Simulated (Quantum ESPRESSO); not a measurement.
# FeBO3: which magnetic order is lowest, part 2 of 3

A self-consistent run ends on one state, which hangs on the start. Several orders of FeBO3 are started in Quantum ESPRESSO and their energies compared.

Quantum ESPRESSO 7.5; PBEsol with U = 4.5 eV on Fe d (ortho-atomic projectors); plane waves with GBRV 1.5 PBEsol potentials, no spin-orbit coupling.

So far, absolute magnetization (μB): step 2 (run 1 (ferro ++)) 10.0.

## (3) Start 2: antiferro +−

pw.in reads:

```
&CONTROL
  calculation = 'scf'
  prefix = 'pwscf'
  outdir = './tmp'
  pseudo_dir = './pseudo'
  disk_io = 'nowf'
/
&SYSTEM
  ibrav = 0
  celldm(1) = 8
  nat = 10
  ntyp = 4
  ecutwfc = 40
  ecutrho = 280
  nbnd = 50
  occupations = 'smearing'
  smearing = 'fd'
  degauss = 0.00367493
  nspin = 2
  starting_magnetization(1) = 0.25
  starting_magnetization(2) = -0.25
  starting_magnetization(3) = 0
  starting_magnetization(4) = 0
/
&ELECTRONS
  conv_thr = 2d-08
  electron_maxstep = 150
  mixing_beta = 0.3
/
ATOMIC_SPECIES
Fe1    55.8450 fe_pbesol_v1.5.uspp.F.UPF
Fe2    55.8450 fe_pbesol_v1.5.uspp.F.UPF
B      10.8100 b_pbesol_v1.4.uspp.F.UPF
O      15.9990 o_pbesol_v1.2.uspp.F.UPF
CELL_PARAMETERS alat
   0.5463670657824    0.3154451724974    1.1411583635084
  -0.5463670657824    0.3154451724974    1.1411583635084
   0.0000000000000   -0.6308903450185    1.1411583635084
ATOMIC_POSITIONS crystal
Fe1     0.0000000000    0.0000000000    0.0000000000
Fe2     0.5000000000    0.5000000000    0.5000000000
B       0.2500000000    0.2500000000    0.2500000000
B       0.7500000000    0.7500000000    0.7500000000
O       0.5481000000    0.9519000000    0.2500000000
O       0.2500000000    0.5481000000    0.9519000000
O       0.9519000000    0.2500000000    0.5481000000
O       0.4519000000    0.0481000000    0.7500000000
O       0.7500000000    0.4519000000    0.0481000000
O       0.0481000000    0.7500000000    0.4519000000
K_POINTS automatic
6 6 6 0 0 0
HUBBARD {ortho-atomic}
U Fe1-3d 4.5000
U Fe2-3d 4.5000
```

Started as:

```bash
$ OMP_NUM_THREADS=1 mpirun -n 4 pw.x -nk 4 -in pw.in > pw.out
```

Log:

```text
[banner, memory and clock lines left out]
Program PWSCF v.7.5 starts

     Message from routine setup:
     using ibrav=0 with symmetry is DISCOURAGED, use correct ibrav instead

     bravais-lattice index     =            0
     lattice parameter (alat)  =       8.0000  a.u.
     unit-cell volume          =     604.1928 (a.u.)^3
     number of atoms/cell      =           10
     number of atomic types    =            4
     number of electrons       =        74.00
     number of Kohn-Sham states=           50
     kinetic-energy cutoff     =      40.0000  Ry
     charge density cutoff     =     280.0000  Ry
     scf convergence threshold =      2.0E-08
     mixing beta               =       0.3000
     number of iterations used =            8  plain     mixing
     Exchange-correlation= SLA  PW   PSX  PSC
                           (   1   4  10   8   0   0   0)
     Hubbard projectors: ortho-atomic
     Hubbard parameters of DFT+U (Dudarev formulation) in eV:
     U(Fe1-3d) =  4.5000
     U(Fe2-3d) =  4.5000

     Internal variables: lda_plus_u =T, lda_plus_u_kind = 0

     Internal variables: orbital_resolved =F, hub_pot_fix =F, apply_U = F

     celldm(1)=   8.000000  celldm(2)=   0.000000  celldm(3)=   0.000000
     celldm(4)=   0.000000  celldm(5)=   0.000000  celldm(6)=   0.000000

     crystal axes: (cart. coord. in units of alat)
               a(1) = (   0.546367   0.315445   1.141158 )
               a(2) = (  -0.546367   0.315445   1.141158 )
               a(3) = (   0.000000  -0.630890   1.141158 )

     reciprocal axes: (cart. coord. in units 2 pi/alat)
               b(1) = (  0.915136  0.528354  0.292101 )
               b(2) = ( -0.915136  0.528354  0.292101 )
               b(3) = (  0.000000 -1.056708  0.292101 )

     PseudoPot. # 1 for Fe read from file:
     fe_pbesol_v1.5.uspp.F.UPF
     Pseudo is Ultrasoft + core correction, Zval = 16.0

     PseudoPot. # 2 for Fe read from file:
     fe_pbesol_v1.5.uspp.F.UPF
     Pseudo is Ultrasoft + core correction, Zval = 16.0

     PseudoPot. # 3 for B  read from file:
     b_pbesol_v1.4.uspp.F.UPF
     Pseudo is Ultrasoft + core correction, Zval =  3.0

     PseudoPot. # 4 for O  read from file:
     o_pbesol_v1.2.uspp.F.UPF
     Pseudo is Ultrasoft + core correction, Zval =  6.0

     atomic species   valence    mass     pseudopotential
     Fe1              16.00    55.84500     Fe( 1.00)
     Fe2              16.00    55.84500     Fe( 1.00)
     B                 3.00    10.81000     B ( 1.00)
     O                 6.00    15.99900     O ( 1.00)

     Starting magnetic structure
     atomic species   magnetization
     Fe1             0.250
     Fe2            -0.250
     B               0.000
     O               0.000

      6 Sym. Ops., with inversion, found

   Cartesian axes

     site n.     atom                  positions (alat units)
         1        Fe1    tau(   1) = (   0.0000000   0.0000000   0.0000000  )
         2        Fe2    tau(   2) = (   0.0000000  -0.0000000   1.7117375  )
         3        B      tau(   3) = (   0.0000000  -0.0000000   0.8558688  )
         4        B      tau(   4) = (   0.0000000  -0.0000000   2.5676063  )
         5        O      tau(   5) = (  -0.2206230   0.3154452   1.9970271  )
         6        O      tau(   6) = (  -0.1628720  -0.3487877   1.9970271  )
         7        O      tau(   7) = (   0.3834950   0.0333426   1.9970271  )
         8        O      tau(   8) = (   0.2206230  -0.3154452   1.4264480  )
         9        O      tau(   9) = (   0.1628720   0.3487877   1.4264480  )
        10        O      tau(  10) = (  -0.3834950  -0.0333426   1.4264480  )

     number of k points=    40  Fermi-Dirac smearing, width (Ry)=  0.0037
                       cart. coord. in units 2pi/alat
        k(    1) = (   0.0000000   0.0000000   0.0000000), wk =   0.0046296
        k(    2) = (   0.0000000  -0.1761179   0.0486835), wk =   0.0277778
        k(    3) = (   0.0000000  -0.3522359   0.0973670), wk =   0.0277778
        k(    4) = (  -0.0000000   0.5283538  -0.1460504), wk =   0.0138889
        k(    5) = (  -0.1525226  -0.0880590   0.0973670), wk =   0.0277778
        [... 35 further k-points ...]

     Dense  grid:    47815 G-vectors     FFT dimensions: (  60,  60,  60)

     Smooth grid:    20671 G-vectors     FFT dimensions: (  45,  45,  45)

     Check: negative core charge=   -0.000027
     Generating pointlists ...
     new r_m :   0.1976 (alat units)  1.5811 (a.u.) for type    1
     new r_m :   0.1976 (alat units)  1.5811 (a.u.) for type    2
     new r_m :   0.1344 (alat units)  1.0750 (a.u.) for type    3
     new r_m :   0.1344 (alat units)  1.0750 (a.u.) for type    4

     Initial potential from superposition of free atoms

     starting charge      71.9994, renormalised to      74.0000

     STARTING HUBBARD OCCUPATIONS:

     =================== HUBBARD OCCUPATIONS ===================
     ------------------------ ATOM    1 ------------------------
     Tr[ns(  1)] (up, down, total) =   5.00000  0.00000  5.00000
     Atomic magnetic moment for atom   1 =   5.00000
     [... lines left out ...]
     ------------------------ ATOM    2 ------------------------
     Tr[ns(  2)] (up, down, total) =   0.00000  5.00000  5.00000
     Atomic magnetic moment for atom   2 =  -5.00000
     [... lines left out ...]
     Number of occupied Hubbard levels =   10.0000

     Atomic wfc used for Hubbard projectors are orthogonalized

     Starting wfcs are   58 randomized atomic wfcs

     Self-consistent Calculation

     iteration #  1     ecut=    40.00 Ry     beta= 0.30
     Davidson diagonalization with overlap
     ethr =  1.00E-02,  avg # of iterations =  3.4

     =================== HUBBARD OCCUPATIONS ===================
     ------------------------ ATOM    1 ------------------------
     Tr[ns(  1)] (up, down, total) =   4.95822  0.27268  5.23090
     Atomic magnetic moment for atom   1 =   4.68554
     [... lines left out ...]
     ------------------------ ATOM    2 ------------------------
     Tr[ns(  2)] (up, down, total) =   0.27268  4.95825  5.23093
     Atomic magnetic moment for atom   2 =  -4.68557
     [... lines left out ...]
     Number of occupied Hubbard levels =   10.4618

     total energy              =    -706.42239727 Ry
     estimated scf accuracy    <       1.57748614 Ry

     total magnetization       =    -0.00 Bohr mag/cell
     absolute magnetization    =     9.49 Bohr mag/cell

     iteration #  2     ecut=    40.00 Ry     beta= 0.30
     Davidson diagonalization with overlap
     ethr =  2.13E-03,  avg # of iterations =  2.0

     total energy              =    -706.70487208 Ry
     estimated scf accuracy    <       0.12371685 Ry

     total magnetization       =    -0.00 Bohr mag/cell
     absolute magnetization    =     8.77 Bohr mag/cell

     [... further iterations left out ...]

     iteration # 11     ecut=    40.00 Ry     beta= 0.30
     Davidson diagonalization with overlap
     ethr =  2.52E-09,  avg # of iterations =  1.6

     total energy              =    -706.72821221 Ry
     estimated scf accuracy    <       0.00000008 Ry

     total magnetization       =     0.00 Bohr mag/cell
     absolute magnetization    =     8.96 Bohr mag/cell

     iteration # 12     ecut=    40.00 Ry     beta= 0.30
     Davidson diagonalization with overlap
     ethr =  1.13E-10,  avg # of iterations =  2.0

     Magnetic moment per site  (integrated on atomic sphere of radius R)
     atom   1 (R=0.198)  charge= 13.0162  magn=  4.0137
     atom   2 (R=0.198)  charge= 13.0162  magn= -4.0137
     atom   3 (R=0.134)  charge=  0.7588  magn=  0.0000
     atom   4 (R=0.134)  charge=  0.7588  magn=  0.0000
     atom   5 (R=0.134)  charge=  3.6635  magn=  0.0000
     atom   6 (R=0.134)  charge=  3.6635  magn=  0.0000
     atom   7 (R=0.134)  charge=  3.6635  magn=  0.0000
     atom   8 (R=0.134)  charge=  3.6635  magn=  0.0000
     atom   9 (R=0.134)  charge=  3.6635  magn=  0.0000
     atom  10 (R=0.134)  charge=  3.6635  magn=  0.0000

     End of self-consistent calculation

     =================== HUBBARD OCCUPATIONS ===================
     ------------------------ ATOM    1 ------------------------
     Tr[ns(  1)] (up, down, total) =   4.97748  0.67346  5.65095
     Atomic magnetic moment for atom   1 =   4.30402
     [... lines left out ...]
     ------------------------ ATOM    2 ------------------------
     Tr[ns(  2)] (up, down, total) =   0.67346  4.97748  5.65094
     Atomic magnetic moment for atom   2 =  -4.30402
     [... lines left out ...]
     Number of occupied Hubbard levels =   11.3019

     [... lines left out ...]
     the Fermi energy is     9.4810 ev

!    total energy              =    -706.72821229 Ry
     estimated scf accuracy    <          4.5E-09 Ry
     smearing contrib. (-TS)   =      -0.00000000 Ry
     internal energy E=F+TS    =    -706.72821229 Ry

     The total energy is F=E-TS. E is the sum of the following terms:
     one-electron contribution =    -373.53997825 Ry
     hartree contribution      =     223.39188603 Ry
     xc contribution           =    -107.29209783 Ry
     ewald contribution        =    -449.47652747 Ry
     Hubbard energy            =       0.18850522 Ry

     total magnetization       =    -0.00 Bohr mag/cell
     absolute magnetization    =     8.96 Bohr mag/cell

     convergence has been achieved in  12 iterations
```

Elapsed: 61 s, on 4 MPI ranks of Intel Xeon Platinum 8488C (Sapphire Rapids), shared host; peak memory 0.78 GiB; 4 min of CPU time.

Spin moment in the atom's sphere by atom:

```tsv
atom	spin moment in the atom's sphere (μB)
Fe1	4.01
Fe2	-4.01
B3	0.00
B4	0.00
O5	0.00
O6	0.00
O7	0.00
O8	0.00
O9	0.00
O10	0.00
```

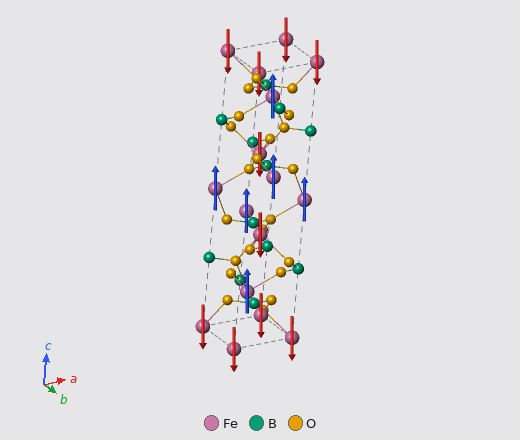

Spin moment in the atom's sphere as arrows, the longest 4.01 μB. Up and down stand for the sign. Arrows give size and sign along the axis of quantisation, drawn up and down the page. The two directions have two colours. Bonds to atoms that aren't drawn are left out. Some periodic images of atoms are drawn too.

Read from the output:

```yaml
smearing_term_ts: 6.77e-11 eV
magnetization: 0 μB
absolute_magnetization: 8.959 μB
final_state: antiferromagnetic
```

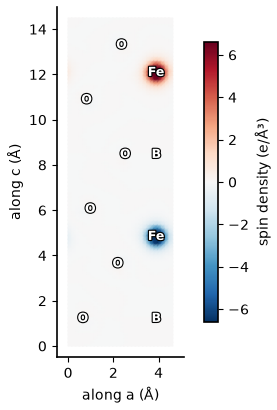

Spin density in the ac plane of the conventional cell at fractional y = 0.333, with atoms of Fe and B and O within 0.2 Å of it. The map starts off the cell's origin, so that atoms lie inside it.

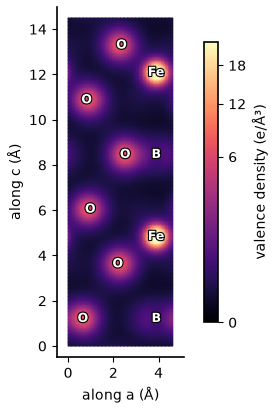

Valence density in the ac plane of the conventional cell at fractional y = 0.333, with atoms of Fe and B and O within 0.2 Å of it. It is the smooth field of the valence electrons, not physical close to the nuclei. The map starts off the cell's origin, so that atoms lie inside it. The colour scale is stretched toward low values.

## (4) Ranking

An order is kept where moments of 0.15 μB or more survive with the typed signs; meshes match where a doubled cell samples the same k points as the first cell.

Orders:

```tsv
start	final state	typed order kept	energy over the lowest (meV a seeded atom)	largest site moment (μB)	net moment (μB a cell of the first run)	mesh matched	CPU time (s)
ferro ++	ferromagnetic	yes	125.4	4.065	10	yes	224.5
antiferro +-	antiferromagnetic	yes	0	4.014	0	yes	241.1
```

## (5) The lowest state again, with its states saved

pw.in: that of step 3 with these lines changed.

```diff
@@ -5,3 +5,3 @@
   pseudo_dir = './pseudo'
-  disk_io = 'nowf'
+  disk_io = 'low'
 /
@@ -14,3 +14,3 @@
   ecutrho = 280
-  nbnd = 50
+  nbnd = 54
   occupations = 'smearing'
```

Log:

```text
     [... lines left out ...]
Program PWSCF v.7.5 starts
     [... lines left out ...]
     number of atoms/cell      =           10
     [... lines left out ...]
     number of electrons       =        74.00
     number of Kohn-Sham states=           54
     kinetic-energy cutoff     =      40.0000  Ry
     charge density cutoff     =     280.0000  Ry
     scf convergence threshold =      2.0E-08
     [... lines left out ...]
      6 Sym. Ops., with inversion, found
     [... lines left out ...]
     number of k points=    40  Fermi-Dirac smearing, width (Ry)=  0.0037
     [... lines left out ...]
     iteration # 11     ecut=    40.00 Ry     beta= 0.30
     [... lines left out ...]
     Magnetic moment per site  (integrated on atomic sphere of radius R)
     atom   1 (R=0.198)  charge= 13.0162  magn=  4.0137
     atom   2 (R=0.198)  charge= 13.0161  magn= -4.0137
     atom   3 (R=0.134)  charge=  0.7588  magn=  0.0000
     atom   4 (R=0.134)  charge=  0.7588  magn=  0.0000
     atom   5 (R=0.134)  charge=  3.6635  magn=  0.0000
     atom   6 (R=0.134)  charge=  3.6635  magn=  0.0000
     atom   7 (R=0.134)  charge=  3.6635  magn=  0.0000
     atom   8 (R=0.134)  charge=  3.6635  magn=  0.0000
     atom   9 (R=0.134)  charge=  3.6635  magn=  0.0000
     atom  10 (R=0.134)  charge=  3.6635  magn=  0.0000
     [... lines left out ...]
     Tr[ns(  1)] (up, down, total) =   4.97748  0.67344  5.65092
     [... lines left out ...]
     Tr[ns(  2)] (up, down, total) =   0.67343  4.97748  5.65091
     [... lines left out ...]
     the Fermi energy is     9.3887 ev
!    total energy              =    -706.72821229 Ry
     estimated scf accuracy    <          9.3E-09 Ry
     smearing contrib. (-TS)   =      -0.00000000 Ry
     [... lines left out ...]
     total magnetization       =     0.00 Bohr mag/cell
     absolute magnetization    =     8.96 Bohr mag/cell
     convergence has been achieved in  11 iterations
```

The job ended after 62 s (4 MPI ranks; peak memory 0.81 GiB).

This step gave:

| Quantity | Value |
| --- | --- |
| smearing term TS | 1.37e-11 eV |
| magnetization | 0 μB |
| absolute magnetization | 8.959 μB |
| final state | antiferromagnetic |
| largest moment | 4.014 μB |

[end of part 2 of 3]

[Logs and program files are shortened in this print: banners, set-up blocks, solver, clock and traceback lines can be left out without a mark of their own.]

[Logs are printed without paths, hosts, clocks, repeated set-up lines and the standing remarks that a program may print on its own settings, such as how far it seeks lower states.]

[Hosts, paths, dates, database ids (printed as entryN), source tags and the programs' standing remarks are cut or masked in the printed files.]

[Where a cell is said to come from a database of computed structures, the database is the Materials Project.]
